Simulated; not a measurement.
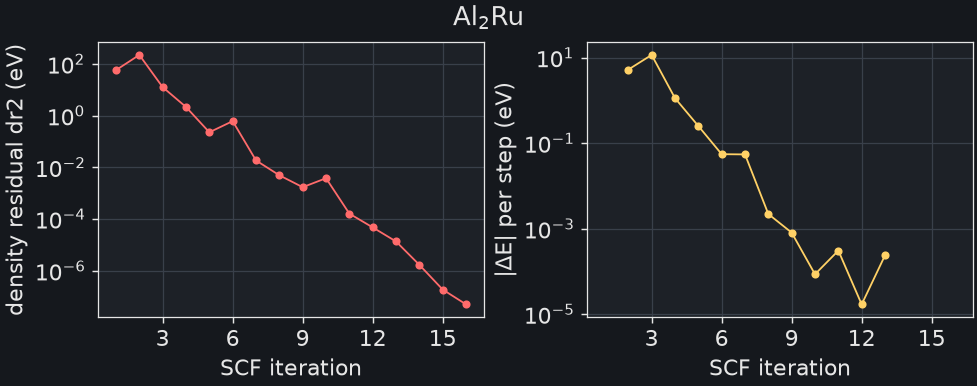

The plot shows the SCF iterations of a calculation: density residual dr2, step-to-step change of the Harris–Foulkes energy. Energy differences below 3 × 10⁻⁶ eV aren't drawn.

Program: an electronic-structure code.

```
crystal:
  lattice:
    - [4.4543674356, 0.0, 0.0]
    - [0.0, 4.7869113598, 0.0]
    - [0.0, 0.0, 26.2003068376]
  atoms:
    - { symbol: Al, position: [0.5, 0.7502776404, 0.2862561895] }
    - { symbol: Al, position: [0.0, 0.4661941527, 0.3135376954] }
    - { symbol: Ru, position: [0.5, 0.2164717931, 0.337519385] }
    - { symbol: Al, position: [0.0, 0.9667494336, 0.3615010746] }
    - { symbol: Al, position: [0.5, 0.6826659459, 0.3887825805] }
    - { symbol: Ru, position: [0.0, 0.4329435863, 0.4127642701] }
    - { symbol: Al, position: [0.5, 0.1832212267, 0.4367459597] }
    - { symbol: Al, position: [0.0, 0.899137739, 0.4640274656] }
    - { symbol: Ru, position: [0.5, 0.6494153794, 0.4880091552] }
    - { symbol: Al, position: [0.0, 0.3996930199, 0.5119908448] }
    - { symbol: Al, position: [0.5, 0.1156095322, 0.5392723507] }
    - { symbol: Ru, position: [0.0, 0.8658871726, 0.5632540403] }
    - { symbol: Al, position: [0.5, 0.616164813, 0.5872357299] }
    - { symbol: Al, position: [0.0, 0.3320813253, 0.6145172358] }
    - { symbol: Ru, position: [0.5, 0.0823589657, 0.6384989254] }
    - { symbol: Al, position: [0.0, 0.8326366062, 0.662480615] }
    - { symbol: Al, position: [0.5, 0.5485531185, 0.6897621209] }
    - { symbol: Ru, position: [0.0, 0.2988307589, 0.7137438105] }
basis:
  ecutwfc: 420
kpoints:
  mp_grid: { grid: [8, 7, 1] }
hamiltonian:
  xc: pbe
scf:
  occupations: { method: gaussian, width: 0.1 }
  max_iter: 91
output:
  forces: true
  stress: true
  eigenvalues: true
efield:
  axis: 3
  dipole_correction: true
  ramp_width: 0.04
  amplitude: 0.6
```

Launched with:
```bash
dft run input.yaml --threads 2 --pin off --max-ram 5120MiB --backend cpu --events-out ev --progress --plain --runs-dir out
```

**How did this run end?**

The run converged; it took 16 iterations. The residual falls unevenly and jumps up by a factor of two or more 3 times on the way down.

**What is the residual at the start and at the end?**

It starts near 60 and ends near 5 × 10⁻⁸ eV.

Time and hardware: the PBE single point behind this (18 atoms in its input) needed 61 s of wall time on 2 threads of Intel Xeon 6975P-C (Granite Rapids), with a peak memory of 1.3 GiB. The host was shared, and the program was a development build.
